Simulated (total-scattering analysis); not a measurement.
# Disordered CdS: structure factor

The sample is disordered CdS at 1200 K, 600 atoms in a periodic box. The method: classical molecular dynamics, Stillinger-Weber II-VI potential (Zhou et al., Phys. Rev. B 88, 085309 (2013)). The density is 4.28 g/cm³. All curves are averages over 8.0 ps. How it was made: 600 atoms placed at random at 5.1 g/cm³, melted at 2600 K for 8 ps, cooled at 50 K/ps.

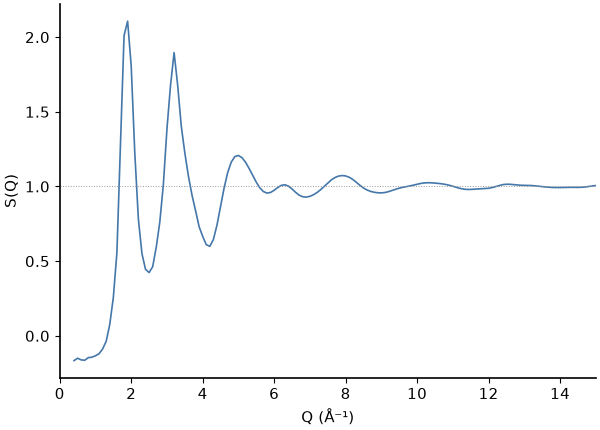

The highest peak, about 2.1, stands at 1.87 Å⁻¹. The curve is the one for X-rays. Further peaks follow at 3.2 and 5.0 Å⁻¹, lower and lower as S(Q) settles to 1. S(Q) may fall below zero in this (Faber–Ziman) form, because a smooth part from the difference between the atoms, ⟨f²⟩ − ⟨f⟩², is taken off first.

Unless a measurement is named, the values are calculated.

Cost of the run (LAMMPS, dynamics of 91776 steps in all, CdS, 600 atoms): 1.8 min of wall time on 1 thread of Arm Neoverse V2, shared host.
